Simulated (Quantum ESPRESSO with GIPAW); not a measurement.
# Parts of the ¹⁹F shielding in K₂ZrF₆

K₂ZrF₆, monoclinic, space group C2/c (No. 15). GIPAW with PBEsol, as programmed for Quantum ESPRESSO, gave the shielding tensors, after the atoms had been relaxed in the given cell. The method adds up four parts: the currents of the core electrons, of the valence electrons as smooth waves, and two corrections for what these waves miss close to the nucleus, one diamagnetic and one paramagnetic.

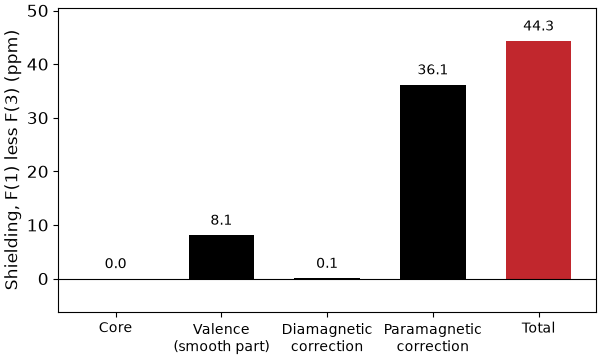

| site | neighbours | core | valence | diamagnetic corr. | paramagnetic corr. | shielding (ppm) |
| --- | --- | --- | --- | --- | --- | --- |
| F(3) | one Zr and four K at 2.05 to 3.15 Å | 305.8 | 52.3 | 43.1 | −306.5 | 94.7 |
| F(2) | one Zr and four K at 2.09 to 2.78 Å | 305.8 | 57.3 | 43.1 | −283.7 | 122.5 |
| F(1) | two Zr and two K at 2.15 to 3.02 Å | 305.8 | 60.4 | 43.1 | −270.3 | 139.1 |

F(1) is shielded by 44.3 ppm more than F(3). Most of this, 36.1 ppm, comes from the paramagnetic correction. The core, though it shields strongly, is taken from the free atom and drops out of the difference. The paramagnetic part depends on how easily the field mixes filled with empty states around the atom, which is where neighbours and bonds tell.

Unless a measurement is named, the values are calculated.

Measured cost of this study's runs, whether or not they are used above (PBEsol, K2ZrF6, 18 atoms, k-mesh 3×3×3, cutoff 55 Ry), all on 4 MPI ranks of Arm Neoverse V1, shared host:

| program | run | wall time |
| --- | --- | --- |
| Quantum ESPRESSO's pw.x | SCF | 2.1 min |
| Quantum ESPRESSO's gipaw.x | NMR shieldings | 28 min |

Each time is that of one step. Some steps read the files of earlier runs, which need not all be listed here.

[This study's Quantum ESPRESSO runs used a patched development version (8.0dev).]
